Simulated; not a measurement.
# Charge state −1 of B_Ca in CaO (Fm-3m), part 2 of 2

How does the lattice of CaO (Fm-3m) respond to B_Ca at charge −1, and which states lie at the filling edge? The model is a cell of 54 host atoms with 1 Ca taken out and 1 B put in.

Plane-wave PAW DFT, r2SCAN; relaxation and single points of a defect supercell at fixed charge in a uniform background.

So far. Step 2 (Geometry, r2SCAN): Among the atoms that came to bonding distance: O46–B51 1.30 Å (from 2.40).

## (3) Single point

Level of this step: plane-wave PAW DFT, r2SCAN; single point of a charged defect supercell on the structure relaxed with r2SCAN; PAW set soft_1.

Defect states can disperse in a cell of this size, so the energy is taken again at a 2×2×2 shifted mesh, on the relaxed structure. This run also reports how far each state near the gap is spread.

The sampling is now a 2×2×2 shifted mesh.

File qm1.point/input.yaml:

```yaml
crystal:
  checkpoint: "../qm1.relax.run"
  host: checkpoint
total_charge: -1
basis:
  ecutwfc: 500
  xc_grid: 2
hamiltonian:
  xc: r2scan
  pseudopotentials: { kind: paw, paw: { folder: soft_1 } }
kpoints:
  mp_grid: { grid: [2, 2, 2], shift: [0.5, 0.5, 0.5] }
scf:
  occupations: { method: fermi_dirac, width: 0.01 }
  max_iter: 80
output:
  forces: true
  eigenvalues: true
  charged_corrections:
    epsilon: 3.85
    static_epsilon: 16.67
    defect_position: [0.666667, 0.666667, 0.333333]
  eigenstates: { localisation: true }
  populations: true
  band_densities: [{ bands: [v1, v1] }, { bands: [c1, c1] }]
  write_density: true
  write_potential: true
  volumetric_format: npy
  elf: true
checkpoint:
  read: "../qm1.relax.run"
  write: "../qm1.point.run"
  compress: false
  write_wavefunctions: false
  write_every: 100000
```

Launch:

```
> dft run input.yaml --threads 4 --pin off --max-ram 7536MiB --backend cpu --events-out ev --progress --plain --runs-dir out
```

Numbers of over 12 decimals in the logs are rounded to 6 here.

What it wrote:

```text
[...]
crystal.checkpoint: the structure is that of <dir>, a `relax` run, at its step 14: its result, under r2scan at a charge of -1 e; 54 atoms read, 0 with a starting moment; crystal.structure_sha256 for this input is
[...]
Crystal: 54 atoms, lattice volume = 744.345 Å³
Basis set: ecut = 500 eV, 18883 PW (Γ), exchange–correlation on 150×150×150 points (8 copies of the dense FFT grid, shifted against one another)
Bands: 267, of which v1, the nominal top of the filled ones, is band 213 counted from 1 (212 counted from 0)
Symmetry: 1 space group operations
[...]
k-points: 4 of 8 (time reversal used)
[...]
SCF iter   6: F=-62958.754743 eV  HF=-62958.754743 eV  |F-HF|=3.94e-9  |Δ(HF+E_count)|=   2.04e-7  Δρ=2.56e-6  dr2=3.07e-8  dr2_τ=4.31e-9  ethr=2.35e-11  ⟨swp⟩=25.0  Hψ=9123  notcnv=0
SCF 1 converged in 6 iterations: F = -62958.754743 eV  dr2 = 3.07e-8
[...]
SCF converged after 6 iterations
Free energy (F): -62958.754743 eV
[...]
Internal energy: -62958.754743 eV  (E = F + TS)
E sigma→0 (E₀):  -62958.754743 eV
Fermi energy:    10.263485 eV
[...]
--- Forces (eV/Å), atoms counted from 1 ---
  atom   1  Ca    -0.00339503    -0.00301893     0.00253991
  atom   2  O     -0.00614988     0.00065188    -0.00039603
  [... 18 atoms left out ...]
  atom  21  Ca    -0.00265904    -0.01834691    -0.00377790
  [... 6 atoms left out ...]
  atom  28  O      0.00487227    -0.01708029    -0.01137843
  [... 3 atoms left out ...]
  atom  32  O      0.00390682     0.01389610     0.00434565
  atom  33  Ca    -0.00259069    -0.01323640    -0.00914942
  atom  34  O      0.00326960    -0.00346910     0.00574159
  [... 9 atoms left out ...]
  atom  44  O     -0.01145229    -0.01589466     0.00446816
  [... 1 atom left out ...]
  atom  46  O      0.01534753     0.05376004     0.01883025
  [... 2 atoms left out ...]
  atom  49  Ca    -0.00893969    -0.01159935    -0.00114500
  atom  50  O      0.00582276    -0.00266682     0.00342425
  atom  51  B      0.00028495     0.01045550     0.00470746
  [... 3 atoms left out ...]
  max |Σ_I F_I| component: 2.66e-2 eV/Å
--- Charged-cell corrections in eV (Makov–Payne, q = -1.000 e, ε = 3.850 of the electrons, 16.670 with the ions) ---
[...]
E_corr1          = +0.595995  (monopole, q²α_M/2εL)
  F Makov-Payne    = n/a  (the rows are of the electrons' constant alone; dft place-levels tells what screens the charge)
[...]
--- Band table (eV) ---
[...]
[... further k-points left out ...]
--- Löwdin populations: 54 sites ---
  site symbol       q [e]
     0     Ca      8.3353
     1      O      7.3712
  [... 18 atoms left out ...]
    20     Ca      8.3328
  [... 6 atoms left out ...]
    27      O      7.3366
  [... 3 atoms left out ...]
    31      O      7.3719
    32     Ca      8.3328
    33      O      7.3375
  [... 9 atoms left out ...]
    43      O      7.3366
  [... 1 atom left out ...]
    45      O      6.7187
  [... 2 atoms left out ...]
    48     Ca      8.3328
    49      O      7.3376
    50      B      3.1646
  [... 3 atoms left out ...]
  spilling = 0.018468 (of n_electrons = 426.000000)
--- Band densities, each state counted as filled ---
  window                                       electrons  max residual (eV)  cut levels
  bands: [v1, v1]                               2.000000             3.3e-9           0
  bands: [c1, c1]                               2.000000             4.3e-4           0
```

Wall time 99 s (4 threads of Arm Neoverse V1, shared host); peak memory 4.7 GiB.

The column dr2 measures how far the density is from self-consistency, as an energy; F and HF (Harris–Foulkes) agree once it is small.

Under r2SCAN at a 2×2×2 shifted mesh the largest force component on this structure is 0.05 eV/Å.

From eigenstates.tsv, first k-point; energies on the run's zero. The participation number counts the atoms that a state is spread over, of 54; bands count from 0.

| spin | band | energy (eV) | occupation | participation | largest share on | share |
| --- | --- | --- | --- | --- | --- | --- |
| both | 207 | 6.934 | 2.00 | 13.8 | O32 | 0.22 |
| both | 208 | 7.046 | 2.00 | 11.7 | O32 | 0.21 |
| both | 209 | 7.048 | 2.00 | 10.2 | O28 | 0.14 |
| both | 210 | 7.158 | 2.00 | 14.8 | O32 | 0.19 |
| both | 211 | 7.269 | 2.00 | 11.1 | O50 | 0.14 |
| both | 212 | 8.924 | 2.00 | 3.6 | B51 | 0.49 |
| both | 213 | 11.758 | 0.00 | 25.3 | B51 | 0.14 |
| both | 214 | 11.790 | 0.00 | 25.2 | B51 | 0.14 |
| both | 215 | 11.917 | 0.00 | 37.0 | Ca3 | 0.04 |
| both | 216 | 12.143 | 0.00 | 30.4 | B51 | 0.12 |
| both | 217 | 12.212 | 0.00 | 32.4 | B51 | 0.11 |

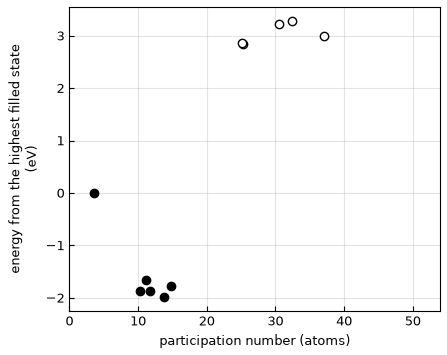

States next to the filling edge at the first k-point: energy against spread. Filled marks are occupied, open marks empty.

Under r2SCAN at the first k-point of a 2×2×2 shifted mesh, the highest filled state is spread over 4 of 54 atoms, and the lowest empty one, 2.83 eV above it, is spread over 25 of 54 atoms.

Valence electrons by atom (Löwdin), nearest atoms first, with the excess over far atoms of the same element, which can also hold differences between inequivalent host sites (the log counts sites from 0):

| atom | distance from the centre (Å) | electrons | excess |
| --- | --- | --- | --- |
| B51 | 0.98 | 3.165 | - |
| O46 | 2.28 | 6.719 | -0.652 |
| O32 | 2.59 | 7.372 | 0.001 |
| O28 | 2.64 | 7.337 | -0.034 |
| O34 | 2.65 | 7.338 | -0.033 |
| O44 | 2.65 | 7.337 | -0.034 |
| O50 | 2.65 | 7.338 | -0.033 |
| Ca33 | 3.28 | 8.333 | -0.004 |

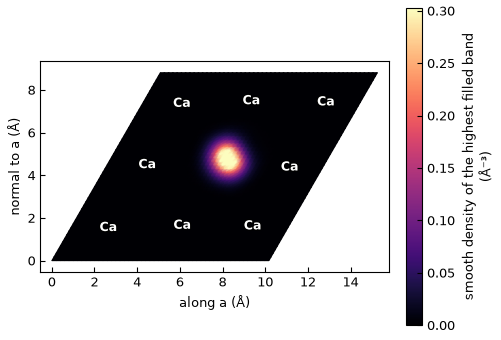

Smooth density of the highest filled band in the ac plane at fractional y = 0.667, through the centre, with atoms of Ca within 0.45 Å of it.

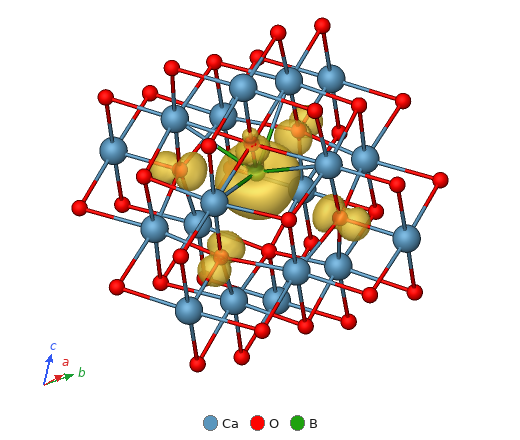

Surface of smooth density of the highest filled band = 0.037 Å⁻³, which holds about 70 % of the integral of its size. Atoms within 5.5 Å of the centre are drawn.

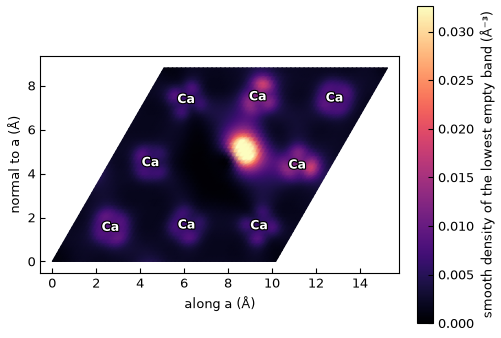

Smooth density of the lowest empty band in the ac plane at fractional y = 0.667, through the centre, with atoms of Ca within 0.45 Å of it.

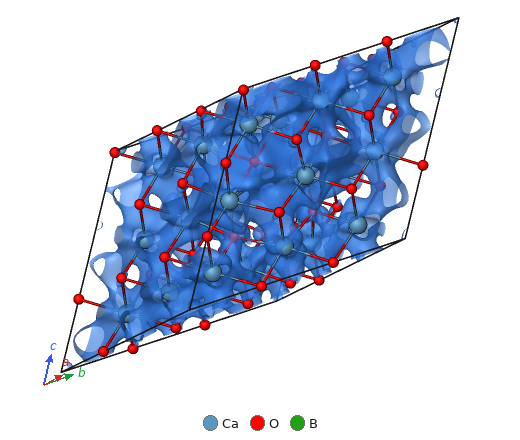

Surface of smooth density of the lowest empty band = 0.0025 Å⁻³, which holds about 70 % of the integral of its size.

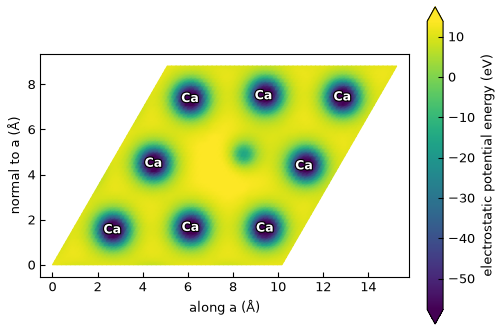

Electrostatic potential energy in the ac plane at fractional y = 0.667, through the centre, with atoms of Ca within 0.45 Å of it. With pseudopotentials it is smooth inside the atoms' cores, unlike the true potential.

From the caveats of place-levels on the r2SCAN run of this state at a 2×2×2 shifted mesh, each cut to its opening words:

- charge −1: its alignment with the host at atomic sites is doubtful: the cell is too small to show whether the defect's potential has decayed: take a larger one

## (4) Outcome

```yaml
charge: −1
total_moment: none, the run has no spin polarisation
energy_gained_in_the_first_finished_relaxation_of_this_state_as_set_up: 2.97 eV, from the randomly displaced start
largest_displacement_from_the_ideal_sites: 0.97 Å
neighbours_of_b51: O 1.30, O 2.82, O 2.82, O 2.82, O 2.82, Ca 2.89, Ca 2.89, Ca 2.89, Ca 2.89 Å
move_of_b51_off_its_site: 0.97 Å
highest_filled_state_at_the_first_k_point: spread over 4 of 54 atoms
lowest_empty_state_at_the_first_k_point: 2.83 eV above it, spread over 25 of 54 atoms
```

At charge −1 the cell relaxes by 2.97 eV from its start (a figure that depends in part on that start) in its first finished relaxation; after the last one (r2SCAN) atoms stand up to 0.97 Å from the ideal sites; at the first k-point the highest filled state is spread over 4 of 54 atoms and the lowest empty one lies 2.83 eV above it. place-levels (r2SCAN) holds charge −1 at 0 μB, and puts (0/−1) at 3.60 eV (no change of the lowest state) above the valence top, with a gap of 4.20 eV. The energy fell by 2.974 eV from the randomly displaced start; against the sites as typed, B51 ends farthest off, by 0.97 Å, once the mean shift is taken out. B51 ends 0.98 Å from where it was put, so the defect's name tells the start alone. Against a neutral run at the same places, place-levels reads the difference in charge as narrow (1.09 Å where it is widest against the cell, wide from 1.44 Å); the carrier so read can be that of either run. Limits: r2SCAN makes the gap too small and tends to spread out bound carriers.

[Logs are printed without paths, hosts, clocks, repeated set-up lines and the standing remarks that a program may print on its own settings, such as how far it seeks lower states.]

[Hosts, paths, dates, database ids (printed as entryN), source tags and the programs' standing remarks are cut or masked in the printed files.]

[A defect's name tells the site on which it was built; relaxed atoms can leave that site.]

[For some hosts the program warned that the k-mesh of the response run may be too coarse for force constants and the static dielectric constant; such warnings are not shown here.]
